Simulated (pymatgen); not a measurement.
# What a change of the lattice constants does to the lines of Na₃Ga₂P₃O₁₂

Na₃Ga₂P₃O₁₂ in the monoclinic space group Cc, a = 15.149 Å, b = 8.755 Å, c = 8.755 Å and β = 124.9° (computed by DFT). Kinematic patterns for Cu Kα radiation (1.5418 Å), computed for this cell and for copies with all axes scaled by −1.0 % and +1.0 %.

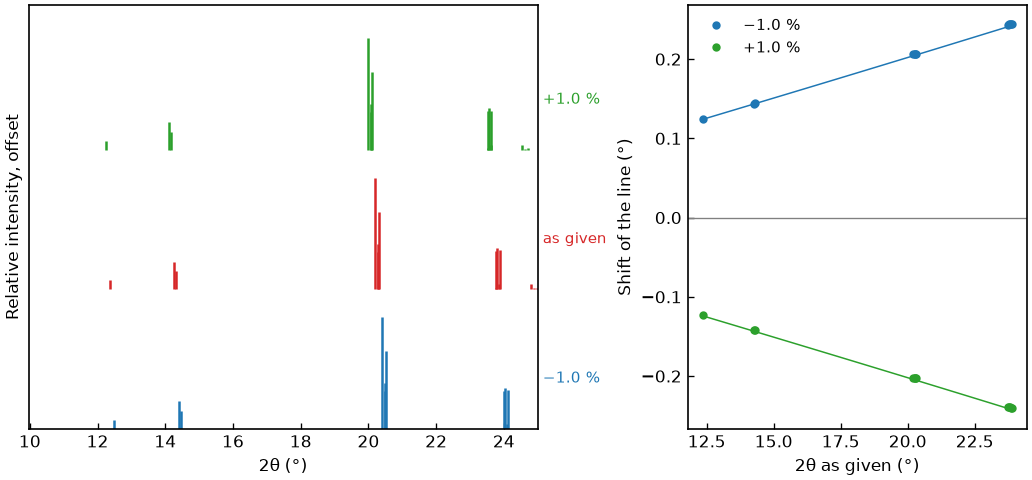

When every axis shrinks by 1.0 %, (110) at 12.37° moves by 0.12° and (312̄) at 23.88° by 0.24°. Differentiating Bragg's law gives Δ(2θ) = −2 tan θ · Δd/d (the curves on the right), so the same strain shifts lines at high angles most. That's why lattice constants are best taken from them. Whether Na₃Ga₂P₃O₁₂ takes this structure at room conditions isn't tested here.

What the underlying runs cost (pymatgen, X-ray powder pattern, Na3Ga2P3O12): 3 runs, 2.6 to 3.2 s each, on 1 thread of Arm Neoverse N1, shared host.
